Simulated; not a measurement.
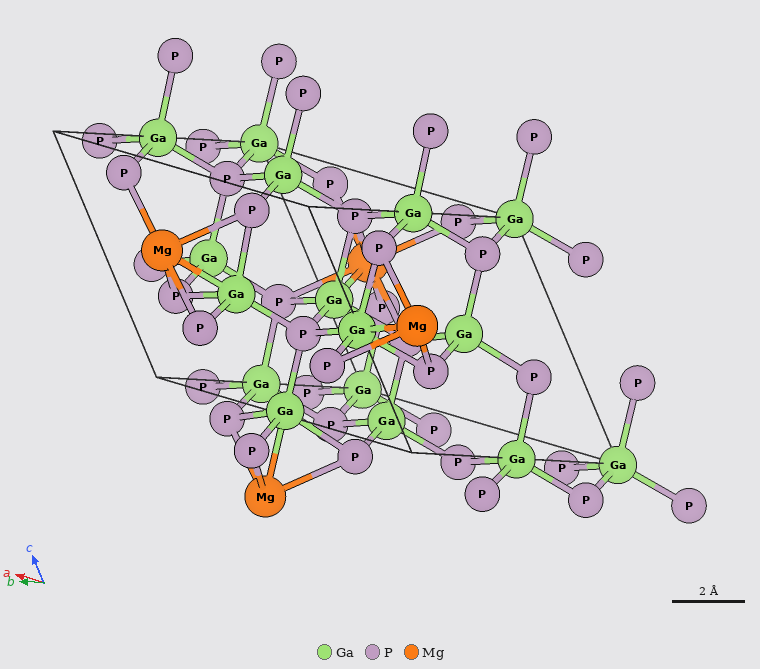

The input geometry (ball-and-stick view of the cell of the calculation, seen at an oblique angle; bonded neighbours outside the cell are drawn too). Near neighbours in the crystal (not all of them lie inside the picture): Ga has 4 P at 2.34 to 2.39 Å; Ga has 1 Mg at 2.51 Å and 4 P at 2.26 to 2.43 Å; P has 4 Ga at 2.39 to 2.43 Å and 1 Mg at 2.76 Å; P has 4 Ga at 2.26 to 2.34 Å; Mg has 4 Ga at 2.51 Å and 6 P at 2.76 Å.

# MgGa8P8 (charge +2): single-point calculation

MgGa8P8 (defect cell, 17 atoms in the cell, total charge +2), computed with DFT, PBE, plane waves, PAW, no spin polarisation (unnamed code).

The structure derives from a Materials Project entry.

### Input file
```yaml
crystal:
  lattice:
    - [0.0, 5.5051169748, -5.5051169748]
    - [5.5051169748, 5.5051169748, 0.0]
    - [5.5051169748, 0.0, -5.5051169748]
  atoms:
    - { symbol: Ga, position: [0.5071388957, 0.4972343603, -0.0026996228] }
    - { symbol: Ga, position: [0.4935218806, -0.0068472645, 0.0191062469] }
    - { symbol: Ga, position: [0.9976354879, 0.4972619678, -0.0026731793] }
    - { symbol: Ga, position: [0.9975959907, 0.0068115938, -0.0027176872] }
    - { symbol: Ga, position: [0.493533201, 0.5190080415, 0.4932278211] }
    - { symbol: Ga, position: [0.493375753, -0.0070024357, 0.4930636061] }
    - { symbol: Ga, position: [0.997599046, 0.4972191368, 0.506868876] }
    - { symbol: Ga, position: [1.0195762568, -0.0069018939, 0.493162267] }
    - { symbol: P, position: [0.3742717909, 0.3752274913, 0.3739722768] }
    - { symbol: P, position: [0.3750130712, 0.8744345343, 0.3745345513] }
    - { symbol: P, position: [0.8757390481, 0.3752753809, 0.3739984881] }
    - { symbol: P, position: [0.8756633437, 0.8738909663, 0.3739541062] }
    - { symbol: P, position: [0.3743095148, 0.3753039678, 0.875384277] }
    - { symbol: P, position: [0.3742683604, 0.873905914, 0.8753037706] }
    - { symbol: P, position: [0.8749900941, 0.3746589809, 0.8747168094] }
    - { symbol: P, position: [0.8757330988, 0.873933119, 0.8753501436] }
    - { symbol: Mg, position: [0.6250096433, 0.1243954895, 0.6245001718] }
total_charge: 2
basis:
  ecutwfc: 420
  xc_grid: 2
kpoints:
  mp_grid: { grid: [2, 2, 2], shift: [0.0, 0.0, 0.0] }
hamiltonian:
  xc: pbe
  pseudopotentials: { kind: paw, source: jth }
scf:
  occupations: { method: gaussian, width: 0.02 }
output:
  forces: true
  eigenvalues: true
```

Run on 4 threads of Arm Neoverse V1, 24 GiB of memory available, shared host.

Command:
```bash
dft run input.yaml --threads 4 --pin off --max-ram 8192MiB --backend cpu --events-out ev --progress --plain --runs-dir out
```

### Log
```
Warning: basis.ecutwfc = 420 eV is below the records' recommended 3600 eV, and the density's cutoff is lower with it unless basis.ecutrho_ratio is high enough to keep the records' density cutoff: compare with a run at a higher cutoff
Warning: [file] the checks of this Ga dataset prove no rule for summing its radial tables, as where they were carried onto another mesh than they were made on, and Gregory's rule is taken, under which a leading mesh point left out moves its sums only by what lay on the interval it spanned. That does not make them correct, and they differ from Quantum ESPRESSO's on this file; a re-export a fraction of a mesh step off can move them. hamiltonian.pseudopotentials.radial_quadrature: simpson_from_first_knot sums it by `pw.x`'s rule; on a PAW file no value gives `pw.x`'s numbers. What more to know: hamiltonian.pseudopotentials.radial_quadrature, in the input reference
Warning: [file] the checks of this P dataset prove no rule for summing its radial tables, as where they were carried onto another mesh than they were made on, and Gregory's rule is taken, under which a leading mesh point left out moves its sums only by what lay on the interval it spanned. That does not make them correct, and they differ from Quantum ESPRESSO's on this file; a re-export a fraction of a mesh step off can move them. hamiltonian.pseudopotentials.radial_quadrature: simpson_from_first_knot sums it by `pw.x`'s rule; on a PAW file no value gives `pw.x`'s numbers. What more to know: hamiltonian.pseudopotentials.radial_quadrature, in the input reference
Warning: [file] the checks of this Mg dataset prove no rule for summing its radial tables, as where they were carried onto another mesh than they were made on, and Gregory's rule is taken, under which a leading mesh point left out moves its sums only by what lay on the interval it spanned. That does not make them correct, and they differ from Quantum ESPRESSO's on this file; a re-export a fraction of a mesh step off can move them. hamiltonian.pseudopotentials.radial_quadrature: simpson_from_first_knot sums it by `pw.x`'s rule; on a PAW file no value gives `pw.x`'s numbers. What more to know: hamiltonian.pseudopotentials.radial_quadrature, in the input reference
Engine: dft, aarch64-unknown-linux-gnu
Pseudopotentials: kind: paw
Pseudopotential: Ga, paw, valence charge 13, recommended cutoff 3600 eV (normal), Ga.paw
Pseudopotential: P, paw, valence charge 5, recommended cutoff 840 eV (normal), P.paw
Pseudopotential: Mg, paw, valence charge 10, recommended cutoff 900 eV (normal), Mg.paw
Functional definition: PBE
  parameter kappa = 0.804
  parameter beta = 0.06672455060314922
  exchange = pbe_x(kappa = kappa, mu = beta*pi^2/3)
  correlation = pbe_c(beta = beta)
Crystal: 17 atoms, lattice volume = 333.680 Å³
Basis set: ecut = 420 eV, 6423 PW (Γ), exchange–correlation on 108×108×108 points (8 copies of the dense FFT grid, shifted against one another)
Bands: 93, of which v1, the nominal top of the filled ones, is band 76 counted from 1 (75 counted from 0)
Symmetry: 1 space group operations
Space group: P1 (ITA 1), of the structure as read, at distance tolerance 6.9e-5 Å
k-points: 8
Non-local potential: Ga, projectors of the file, l = 0: 2, l = 1: 2, l = 2: 2
Non-local potential: P, projectors of the file, l = 0: 2, l = 1: 2
Non-local potential: Mg, projectors of the file, l = 0: 2, l = 1: 2
PAW form: soft (Blöchl's): semilocal exchange-correlation on the pseudo side does not see the compensation charge
PAW one-centre angular grid: Ga, 590 points (default); XC on 64 Gauss nodes
PAW one-centre angular grid: P, 110 points (default); XC on 89 of its mesh's 817 points in the sphere
PAW one-centre angular grid: Mg, 110 points (default); XC on 64 Gauss nodes
Initial density: superposition of atomic densities (chi_scale 0.1, normalization cell, long waves kept (reshape's long-wave potential 0.06 eV rms))
Initial wavefunctions: pseudopotential atomic-orbital guess
Functional: x = pbe(κ = 0.804, μ = 0.2195149727645171), c = pbe(β = 0.06672455060314922)
SCF iter   1: F=—  HF=-38242.645901 eV  |F-HF|=—  |Δ(HF+E_count)|=         —  Δρ=4.62e-2  dr2=9.12e0  ethr=3.10e-3  ⟨swp⟩=8.4  Hψ=3918  notcnv=0  defer=25
preconditioner: auto → Resta (q_TF=auto, 2.393 Å⁻¹)  ε∞=3.8  [insulator: Δε(μ)=0.634 eV  Ē_g=14.473 eV  σ=0.020 eV  W_gap=1.00  n_scr=64 (ndim 8)  ℏωp=24.4 eV  f_vac=0.000  D(μ)=0.00/eV (n_scr^D=0)  ε∞_Penn≈3.8]
SCF iter   2: F=—  HF=-38240.383917 eV  |F-HF|=—  |Δ(HF+E_count)|=    2.26e0  Δρ=2.39e-2  dr2=2.37e0  ethr=3.10e-3  ⟨swp⟩=4.4  Hψ=1589  notcnv=0  defer=75
SCF iter   3: F=—  HF=-38239.875753 eV  |F-HF|=—  |Δ(HF+E_count)|=   5.08e-1  Δρ=6.71e-3  dr2=2.20e-1  ethr=1.56e-3  ⟨swp⟩=3.0  Hψ=1017  notcnv=0  defer=75
SCF iter   4: F=—  HF=-38239.864657 eV  |F-HF|=—  |Δ(HF+E_count)|=   1.11e-2  Δρ=2.18e-3  dr2=1.65e-2  ethr=1.45e-4  ⟨swp⟩=2.9  Hψ=1328  notcnv=0  defer=75
SCF iter   5: F=—  HF=-38239.875087 eV  |F-HF|=—  |Δ(HF+E_count)|=   1.04e-2  Δρ=9.41e-4  dr2=2.61e-3  ethr=1.08e-5  ⟨swp⟩=2.0  Hψ=1306  notcnv=0  defer=35
automatic band count: iteration 5 solves 88 bands in place of 93: the levels show a gap, and the empty bands left out lie too high to hold charge; the band table lists the bands solved (type scf.n_extra_bands for more)
SCF iter   6: F=—  HF=-38239.880127 eV  |F-HF|=—  |Δ(HF+E_count)|=   5.04e-3  Δρ=1.17e-4  dr2=5.73e-5  ethr=1.72e-6  ⟨swp⟩=2.0  Hψ=986  notcnv=0  defer=35
SCF iter   7: F=—  HF=-38239.880432 eV  |F-HF|=—  |Δ(HF+E_count)|=   3.05e-4  Δρ=3.90e-5  dr2=4.35e-6  ethr=3.77e-8  ⟨swp⟩=3.0  Hψ=1396  notcnv=0  defer=35
SCF iter   8: F=—  HF=-38239.880451 eV  |F-HF|=—  |Δ(HF+E_count)|=   1.87e-5  Δρ=1.82e-5  dr2=1.13e-6  ethr=2.86e-9  ⟨swp⟩=2.9  Hψ=1282  notcnv=0  defer=35
SCF iter   9: F=-38239.880451 eV  HF=-38239.880450 eV  |F-HF|=1.02e-7  |Δ(HF+E_count)|=   1.89e-7  Δρ=3.99e-6  dr2=5.99e-8  ethr=6.58e-11  ⟨swp⟩=16.6  Hψ=4248  notcnv=0
SCF 1 converged in 9 iterations: F = -38239.880451 eV  dr2 = 5.99e-8
  greatest PAW one-centre occupation: 0.998 electrons in one spin orbital (limit 2), on the Mg atom at site 16 (counted from 0), in its partial waves of l = 0
SCF converged after 9 iterations
Free energy (F): -38239.880451 eV
Harris-Foulkes:  -38239.880450 eV  (|F-HF|=1.02e-7)
Internal energy: -38239.880451 eV  (E = F + TS)
E sigma→0 (E₀):  -38239.880451 eV
Fermi energy:    8.148158 eV
--- Per-component energies (eV) ---
  E_band       = -713.319850
  E_kinetic    = 1698.305172
  E_local      = -16679.688710  (includes V_loc(G=0)·N_el)
  E_nonlocal   = 901.558510
  E_hartree    = 6517.808145
  E_xc         = -859.656997
  E_vxc        = -991.201431  (∫ρ·V_xc dr)
  E_paw        = -18602.751301  (= ΣΔE_a)
  E_vpaw       = 1322.100767  (= ΣTr[D̂ρ^β])
  E_aug_tail   = -0.005321  (compensation charges beyond the density's cutoff)
  E_ewald      = -11215.449949
  E_smearing   = -0.000000  (= −TS)
  E_closure    = -0.000000  (closes the sum)
  E_deformation_potential = 28.545627  (in the stress; not in F)
  Σ components = -38239.880451   (vs F -38239.880451, Δ=0.00e0)
--- Forces (eV/Å), atoms counted from 1 ---
  atom   1  Ga    -0.00006952    -0.00003410     0.00002677
  atom   2  Ga    -0.00425675     0.00215605     0.00344578
  atom   3  Ga    -0.00047756    -0.00036062     0.00034102
  atom   4  Ga    -0.00019899    -0.00018888    -0.00022511
  atom   5  Ga    -0.00420197    -0.00355031    -0.00225755
  atom   6  Ga     0.00126419     0.00186920    -0.00202303
  atom   7  Ga    -0.00017755     0.00018460     0.00016103
  atom   8  Ga     0.00158252    -0.00366199     0.00350013
  atom   9  P      0.00021746     0.00045677    -0.00026082
  atom  10  P      0.00331184     0.00173160    -0.00140216
  atom  11  P     -0.00011287    -0.00001536     0.00044872
  atom  12  P      0.00032833     0.00010454    -0.00016642
  atom  13  P      0.00011259    -0.00011361     0.00017932
  atom  14  P      0.00014115     0.00031187    -0.00044333
  atom  15  P     -0.00040606    -0.00020129     0.00015628
  atom  16  P     -0.00018429    -0.00044727     0.00007117
  atom  17  Mg     0.00312644     0.00175865    -0.00155221
  max |Σ_I F_I| component: 1.02e-6 eV/Å
--- Band table (eV; the first three rows and the last of 8) ---
  k-point 0: bands = ["-68.3190", "-35.0756", "-35.0755", "-35.0754", "-7.2654", "-7.0579", "-7.0578", "-7.0577", "-7.0381", "-7.0381", "-7.0123", "-7.0122", "-7.0122", "-6.9462", "-6.9462", "-6.9461", "-6.9306", "-6.9306", "-6.9305", "-6.9135", "-6.9135", "-6.9101", "-6.9100", "-6.9099", "-6.6021", "-6.5254", "-6.5254", "-6.5133", "-6.5133", "-6.5132", "-6.4677", "-6.4677", "-6.4677", "-6.4542", "-6.4542", "-6.4541", "-6.4199", "-6.4199", "-6.4199", "-6.4069", "-6.4069", "-6.3947", "-6.3947", "-6.3947", "-4.6267", "-2.9137", "-2.5292", "-2.5290", "-2.5290", "-1.8172", "-1.6214", "-1.6214", "0.8920", "0.8924", "0.8934", "0.9487", "1.3784", "1.3785", "1.3787", "4.7373", "4.7375", "4.7379", "5.3172", "5.3177", "5.3179", "6.4848", "6.4850", "6.4856", "6.5630", "6.5630", "6.8092", "6.8101", "6.8105", "7.7437", "7.7438", "7.7442", "8.5518", "9.1670", "9.1672", "9.1673", "9.1770", "9.4204", "9.4204", "9.4712", "9.4716", "9.4725", "9.7078", "11.2918"]
  k-point 1: bands = ["-68.3191", "-35.0758", "-35.0757", "-35.0756", "-7.2541", "-7.0674", "-7.0569", "-7.0567", "-7.0274", "-7.0274", "-7.0105", "-7.0026", "-7.0026", "-6.9667", "-6.9666", "-6.9460", "-6.9313", "-6.9239", "-6.9239", "-6.9175", "-6.9174", "-6.9115", "-6.9115", "-6.9095", "-6.5920", "-6.5272", "-6.5272", "-6.5218", "-6.5021", "-6.5021", "-6.4731", "-6.4693", "-6.4693", "-6.4606", "-6.4606", "-6.4552", "-6.4224", "-6.4142", "-6.4141", "-6.4095", "-6.4095", "-6.4025", "-6.4024", "-6.3950", "-4.0396", "-3.7302", "-2.7111", "-2.2810", "-2.2804", "-2.1215", "-2.1210", "-2.1018", "1.4382", "1.4394", "1.4891", "1.6035", "1.9181", "1.9182", "3.5553", "3.8194", "4.2217", "4.4088", "4.4093", "4.7143", "4.7150", "4.7931", "5.4165", "5.4172", "5.8312", "5.8316", "5.8744", "6.0103", "6.9737", "6.9750", "7.2029", "7.2030", "9.4246", "9.5815", "9.7155", "9.9543", "9.9547", "10.3229", "10.3229", "10.3611", "11.9359", "11.9372", "12.0975", "12.4097"]
  k-point 2: bands = ["-68.3191", "-35.0757", "-35.0757", "-35.0756", "-7.2541", "-7.0674", "-7.0569", "-7.0567", "-7.0274", "-7.0274", "-7.0104", "-7.0026", "-7.0026", "-6.9667", "-6.9666", "-6.9460", "-6.9313", "-6.9239", "-6.9239", "-6.9175", "-6.9174", "-6.9115", "-6.9115", "-6.9095", "-6.5920", "-6.5272", "-6.5272", "-6.5218", "-6.5021", "-6.5021", "-6.4731", "-6.4693", "-6.4693", "-6.4606", "-6.4606", "-6.4552", "-6.4224", "-6.4142", "-6.4141", "-6.4095", "-6.4095", "-6.4024", "-6.4024", "-6.3950", "-4.0396", "-3.7303", "-2.7112", "-2.2810", "-2.2805", "-2.1214", "-2.1210", "-2.1018", "1.4383", "1.4394", "1.4892", "1.6034", "1.9181", "1.9183", "3.5552", "3.8194", "4.2216", "4.4088", "4.4092", "4.7143", "4.7149", "4.7931", "5.4166", "5.4173", "5.8312", "5.8316", "5.8745", "6.0104", "6.9738", "6.9750", "7.2029", "7.2029", "9.4247", "9.5816", "9.7156", "9.9542", "9.9546", "10.3230", "10.3231", "10.3610", "11.9360", "11.9372", "12.0974", "12.4100"]
  k-point 7: bands = ["-68.3191", "-35.0759", "-35.0756", "-35.0756", "-7.2541", "-7.0671", "-7.0570", "-7.0569", "-7.0274", "-7.0274", "-7.0105", "-7.0025", "-7.0025", "-6.9668", "-6.9667", "-6.9459", "-6.9312", "-6.9240", "-6.9240", "-6.9175", "-6.9174", "-6.9114", "-6.9114", "-6.9096", "-6.5920", "-6.5272", "-6.5272", "-6.5219", "-6.5021", "-6.5020", "-6.4731", "-6.4693", "-6.4693", "-6.4606", "-6.4606", "-6.4552", "-6.4225", "-6.4142", "-6.4141", "-6.4094", "-6.4094", "-6.4025", "-6.4025", "-6.3950", "-4.0399", "-3.7299", "-2.7111", "-2.2806", "-2.2803", "-2.1215", "-2.1213", "-2.1018", "1.4379", "1.4384", "1.4885", "1.6041", "1.9179", "1.9179", "3.5566", "3.8197", "4.2225", "4.4096", "4.4098", "4.7150", "4.7153", "4.7934", "5.4157", "5.4160", "5.8316", "5.8318", "5.8737", "6.0096", "6.9738", "6.9743", "7.2030", "7.2030", "9.4244", "9.5806", "9.7147", "9.9555", "9.9556", "10.3214", "10.3215", "10.3624", "11.9360", "11.9365", "12.0982", "12.4064"]
```

### Key numbers

| quantity | value |
| --- | --- |
| outcome | converged |
| electrons treated | 152 |
| free energy | −38239.8805 eV |
| Fermi energy | 8.148 eV |
| gap on the k-point mesh | 0.81 eV |
| largest force (length of the vector) | 0.006 eV/Å |
| wall time | 4.8 s (CPU time 18 s) |
| peak memory | 0.96 GiB |

Settings chosen away from the usual ones: hamiltonian.pseudopotentials set to {"kind": "paw", "source": "jth"}. These settings are looser than, or depart from, a standard set-up, so the numbers are not reference values for this system. Notes on the run: the cutoff is below the recommended one.
